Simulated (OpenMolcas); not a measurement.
Mn³⁺: multiconfigurational calculation

System: Mn³⁺, among 2 point charges of −3 e at 1.86 Å, linear (D∞h), whose field is part of the energies.
Method: state-averaged SS-CASPT2, IPEA shift 0.25, imaginary shift 0.1 hartree, closed shells 3s 3p correlated, active space 4 electrons in the shell 3d, basis ANO-RCC-VDZP, DKH2 scalar Hamiltonian, spin-orbit coupling by RASSI with atomic mean-field integrals (OpenMolcas).

**Key numbers**

- outcome: converged
- energy of the lowest spin-free term: −1160.85987 hartree
- energy of the lowest spin-orbit level: −1160.86013 hartree
- CASPT2 correlation energy: −0.2619 hartree
- largest spread among components of a term: 72.1 cm⁻¹
- lowest reference weight: 0.938
- hardware: 1 thread of Arm Neoverse V1, 24 GiB of memory available, shared host
- wall time: 6.7 s

**Notes**

The components of ¹ (unassigned), which symmetry makes degenerate, are split by 72 cm⁻¹ in CASPT2, and those of 1 more by over 50 cm⁻¹. This is an artefact; the levels of such states rest on averages and are uncertain by about as much. To bear in mind: point charges lack covalency, field too small at true ligand charges; small active space favours high spin, ground spin may be wrong.

**Input**
```
&GATEWAY
Coord
1

Mn 0.0 0.0 0.0
Basis=ANO-RCC-VDZP
Group=XYZ
NoMove
AngMom=0.0 0.0 0.0
AMFI
XField
1 Angstrom 0
0.000000 0.000000 1.860000 -3.000000
&SEWARD
&RASSCF
FileOrb=start.orb
Symmetry=1
Spin=5
nActEl=4 0 0
Inactive=3 6
Ras2=5 0
CIRoot=5 5 1
SDav=5
CIMx=300
Iter=120 100
PrWF=0.3
OrbListing=Nothing
MaxOrb=0
>>> COPY $Project.JobIph JOB001
&RASSCF
FileOrb=start.orb
Symmetry=1
Spin=3
nActEl=4 0 0
Inactive=3 6
Ras2=5 0
CIRoot=45 45 1
SDav=45
CIMx=300
Iter=120 100
PrWF=0.3
OrbListing=Nothing
MaxOrb=0
>>> COPY $Project.JobIph JOB002
&RASSCF
FileOrb=start.orb
Symmetry=1
Spin=1
nActEl=4 0 0
Inactive=3 6
Ras2=5 0
CIRoot=50 50 1
SDav=50
CIMx=300
Iter=120 100
PrWF=0.3
OrbListing=Nothing
MaxOrb=0
>>> COPY $Project.JobIph JOB003
&RASSI
NrOfJobIphs=3 5 45 50
1 2 3 4 5
1 2 3 4 5 6 7 8 9 10 11 12 13 14 15 16 17 18 19 20 21 22 23 24 25 26 27
28 29 30 31 32 33 34 35 36 37 38 39 40 41 42 43 44 45
1 2 3 4 5 6 7 8 9 10 11 12 13 14 15 16 17 18 19 20 21 22 23 24 25 26 27
28 29 30 31 32 33 34 35 36 37 38 39 40 41 42 43 44 45 46 47 48 49 50
IphNames
JOB001
JOB002
JOB003
EJob
SpinOrbit
DIPRint=1.0
SOCoupling=1000.0
Subsets=2
Property=9
'ANGMOM' 1 'ANGMOM' 2 'ANGMOM' 3 'MLTPL  1' 1 'MLTPL  1' 2 'MLTPL  1' 3
'AMFI' 1 'AMFI' 2 'AMFI' 3
SOProperty=3
'ANGMOM' 1 'ANGMOM' 2 'ANGMOM' 3
>>> COPY JOB001 $Project.JobIph
&CASPT2
Multistate=5 1 2 3 4 5
NoMult
Frozen=2 3
IPEA=0.25
Imaginary=0.1
MaxIter=60
WThr=0.0 0.3 0.05
PrWF=0.5
NoMix
>>> COPY JOB002 $Project.JobIph
&CASPT2
Multistate=45 1 2 3 4 5 6 7 8 9 10 11 12 13 14 15 16 17 18 19 20 21 22
23 24 25 26 27 28 29 30 31 32 33 34 35 36 37 38 39 40 41 42 43 44 45
NoMult
Frozen=2 3
IPEA=0.25
Imaginary=0.1
MaxIter=60
WThr=0.0 0.3 0.05
PrWF=0.5
NoMix
>>> COPY JOB003 $Project.JobIph
&CASPT2
Multistate=50 1 2 3 4 5 6 7 8 9 10 11 12 13 14 15 16 17 18 19 20 21 22
23 24 25 26 27 28 29 30 31 32 33 34 35 36 37 38 39 40 41 42 43 44 45 46
47 48 49 50
NoMult
Frozen=2 3
IPEA=0.25
Imaginary=0.1
MaxIter=60
WThr=0.0 0.3 0.05
PrWF=0.5
NoMix
```

The file start.orb holds starting orbitals from an earlier step. A driver script formed the levels outside the program, from RASSI's spin-orbit matrix and the CASPT2 energies (for multi-state variants, the effective Hamiltonian), averaged over the components of each term or state. The log and the time are those of the CASPT2 step.

Run as:
```bash
OMP_NUM_THREADS=1 MOLCAS_MEM=1689 MOLCAS_PROJECT=a pymolcas a.inp > a.log  # once for each step of the input, in one work folder
```

**Log (extracts)**
```
--- CASPT2 ---
Orbital specifications:
      -----------------------

      Symmetry species                           1   2
                                                ag  au
      Frozen orbitals                            2   3
      Inactive orbitals                          1   3
      Active orbitals                            5   0
      Secondary orbitals                         7  13
      Deleted orbitals                           0   0
      Number of basis functions                 15  19
Type of calculation                        SS-CASPT2
      Fock operator                              state-specific
      IPEA shift                                 0.25
      Real shift                                 0.00
      Imaginary shift                            0.10
      The input orbitals will be transformed to quasi-canonical
Reference energy:       -1160.5979227571
      E2 (Non-variational):      -0.2618705728
      Shift correction:          -0.0000760977
      E2 (Variational):          -0.2619466705
      Total energy:           -1160.8598694275
      Residual norm:              0.0000000614
      Reference weight:           0.96041
      Contributions to the CASPT2 correlation energy
      Active & Virtual Only:         -0.0332242804
      One Inactive Excited:          -0.1272859963
      Two Inactive Excited:          -0.1013602961
Reference energy:       -1160.5717255890
      E2 (Non-variational):      -0.2649305727
      Shift correction:          -0.0001102729
      E2 (Variational):          -0.2650408456
      Total energy:           -1160.8367664347
      Residual norm:              0.0000000856
      Reference weight:           0.95799
      Contributions to the CASPT2 correlation energy
      Active & Virtual Only:         -0.0345458187
      One Inactive Excited:          -0.1280968141
      Two Inactive Excited:          -0.1022879399
::    CASPT2 Root  1     Total energy:  -1160.85986943
::    CASPT2 Root  2     Total energy:  -1160.83676643
::    CASPT2 Root  3     Total energy:  -1160.83676643
::    CASPT2 Root  4     Total energy:  -1160.77007153
::    CASPT2 Root  5     Total energy:  -1160.77011971
--- CASPT2 ---
Orbital specifications:
      -----------------------

      Symmetry species                           1   2
                                                ag  au
      Frozen orbitals                            2   3
      Inactive orbitals                          1   3
      Active orbitals                            5   0
      Secondary orbitals                         7  13
      Deleted orbitals                           0   0
      Number of basis functions                 15  19
Type of calculation                        SS-CASPT2
      Fock operator                              state-specific
      IPEA shift                                 0.25
      Real shift                                 0.00
      Imaginary shift                            0.10
      The input orbitals will be transformed to quasi-canonical
Reference energy:       -1160.4951484311
      E2 (Non-variational):      -0.2739597401
      Shift correction:          -0.0001231760
      E2 (Variational):          -0.2740829160
      Total energy:           -1160.7692313472
      Residual norm:              0.0000003055
      Reference weight:           0.95546
      Contributions to the CASPT2 correlation energy
      Active & Virtual Only:         -0.0381354947
      One Inactive Excited:          -0.1350843193
      Two Inactive Excited:          -0.1007399260
Reference energy:       -1160.4951484311
      E2 (Non-variational):      -0.2739596869
      Shift correction:          -0.0001231738
      E2 (Variational):          -0.2740828607
      Total energy:           -1160.7692312918
      Residual norm:              0.0000003055
      Reference weight:           0.95546
      Contributions to the CASPT2 correlation energy
      Active & Virtual Only:         -0.0381354309
      One Inactive Excited:          -0.1350843309
      Two Inactive Excited:          -0.1007399251
::    CASPT2 Root  1     Total energy:  -1160.76923135
::    CASPT2 Root  2     Total energy:  -1160.76923129
::    CASPT2 Root  3     Total energy:  -1160.76562452
::    CASPT2 Root  4     Total energy:  -1160.76562355
::    CASPT2 Root  5     Total energy:  -1160.75466485
::    CASPT2 Root  6     Total energy:  -1160.75486717
::    CASPT2 Root  7     Total energy:  -1160.76550482
::    CASPT2 Root  8     Total energy:  -1160.76550482
::    CASPT2 Root  9     Total energy:  -1160.74374563
::    CASPT2 Root 10     Total energy:  -1160.74374569
::    CASPT2 Root 11     Total energy:  -1160.74682582
::    CASPT2 Root 12     Total energy:  -1160.73674930
::    CASPT2 Root 13     Total energy:  -1160.73674443
::    CASPT2 Root 14     Total energy:  -1160.73198154
::    CASPT2 Root 15     Total energy:  -1160.73198154
::    CASPT2 Root 16     Total energy:  -1160.73007936
::    CASPT2 Root 17     Total energy:  -1160.72794291
::    CASPT2 Root 18     Total energy:  -1160.72794291
::    CASPT2 Root 19     Total energy:  -1160.71696204
::    CASPT2 Root 20     Total energy:  -1160.72085408
::    CASPT2 Root 21     Total energy:  -1160.72085164
::    CASPT2 Root 22     Total energy:  -1160.69742096
::    CASPT2 Root 23     Total energy:  -1160.68022912
::    CASPT2 Root 24     Total energy:  -1160.68022912
::    CASPT2 Root 25     Total energy:  -1160.66501974
::    CASPT2 Root 26     Total energy:  -1160.66498851
::    CASPT2 Root 27     Total energy:  -1160.65829361
::    CASPT2 Root 28     Total energy:  -1160.65837935
::    CASPT2 Root 29     Total energy:  -1160.66976974
::    CASPT2 Root 30     Total energy:  -1160.66976974
--- CASPT2 ---
Orbital specifications:
      -----------------------

      Symmetry species                           1   2
                                                ag  au
      Frozen orbitals                            2   3
      Inactive orbitals                          1   3
      Active orbitals                            5   0
      Secondary orbitals                         7  13
      Deleted orbitals                           0   0
      Number of basis functions                 15  19
Type of calculation                        SS-CASPT2
      Fock operator                              state-specific
      IPEA shift                                 0.25
      Real shift                                 0.00
      Imaginary shift                            0.10
      The input orbitals will be transformed to quasi-canonical
Reference energy:       -1160.4406852657
      E2 (Non-variational):      -0.2687163431
      Shift correction:          -0.0000864521
      E2 (Variational):          -0.2688027952
      Total energy:           -1160.7094880608
      Residual norm:              0.0000003821
      Reference weight:           0.95819
      Contributions to the CASPT2 correlation energy
      Active & Virtual Only:         -0.0322925294
      One Inactive Excited:          -0.1429659897
      Two Inactive Excited:          -0.0934578240
Reference energy:       -1160.4406852657
      E2 (Non-variational):      -0.2687163431
      Shift correction:          -0.0000864521
      E2 (Variational):          -0.2688027952
      Total energy:           -1160.7094880608
      Residual norm:              0.0000003821
      Reference weight:           0.95819
      Contributions to the CASPT2 correlation energy
      Active & Virtual Only:         -0.0322925294
      One Inactive Excited:          -0.1429659897
      Two Inactive Excited:          -0.0934578240
::    CASPT2 Root  1     Total energy:  -1160.70948806
::    CASPT2 Root  2     Total energy:  -1160.70948806
::    CASPT2 Root  3     Total energy:  -1160.71908194
::    CASPT2 Root  4     Total energy:  -1160.71138996
::    CASPT2 Root  5     Total energy:  -1160.71138996
::    CASPT2 Root  6     Total energy:  -1160.70568917
::    CASPT2 Root  7     Total energy:  -1160.70568840
::    CASPT2 Root  8     Total energy:  -1160.71071629
::    CASPT2 Root  9     Total energy:  -1160.71066695
::    CASPT2 Root 10     Total energy:  -1160.69089947
::    CASPT2 Root 11     Total energy:  -1160.69089928
::    CASPT2 Root 12     Total energy:  -1160.68153097
::    CASPT2 Root 13     Total energy:  -1160.68150263
::    CASPT2 Root 14     Total energy:  -1160.68127885
::    CASPT2 Root 15     Total energy:  -1160.68127842
::    CASPT2 Root 16     Total energy:  -1160.69020134
::    CASPT2 Root 17     Total energy:  -1160.69020897
::    CASPT2 Root 18     Total energy:  -1160.68944371
::    CASPT2 Root 19     Total energy:  -1160.66777123
::    CASPT2 Root 20     Total energy:  -1160.66765740
::    CASPT2 Root 21     Total energy:  -1160.66480113
::    CASPT2 Root 22     Total energy:  -1160.66480113
::    CASPT2 Root 23     Total energy:  -1160.65873985
::    CASPT2 Root 24     Total energy:  -1160.66312901
::    CASPT2 Root 25     Total energy:  -1160.66310973
::    CASPT2 Root 26     Total energy:  -1160.62866619
::    CASPT2 Root 27     Total energy:  -1160.62866463
::    CASPT2 Root 28     Total energy:  -1160.63842413
::    CASPT2 Root 29     Total energy:  -1160.63842414
::    CASPT2 Root 30     Total energy:  -1160.58652413
```

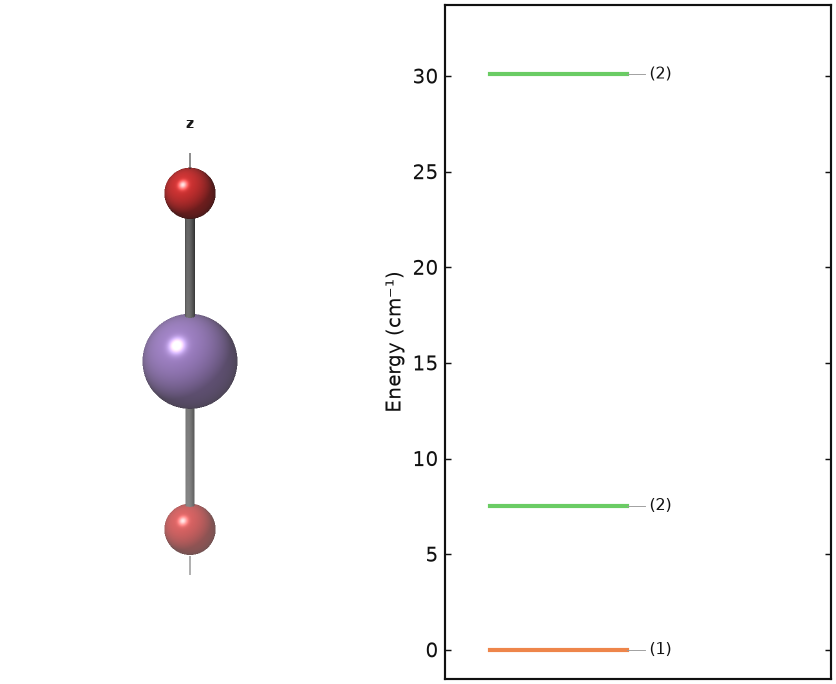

**Figure 1.** Mn³⁺ (3d⁴) among 2 point charges of −3 e at 1.86 Å, arranged as: linear (D∞h), with its levels. Labels give the representation in O, Td, D4 or D3 as the site allows (double group for half-integer spin) where it could be assigned and, in brackets, the degeneracy; spin-free states, where drawn, share the zero of the spin-orbit levels. The ground level is non-degenerate, 100 % from states of spin multiplicity 5. The next level lies at 7.5 cm⁻¹.
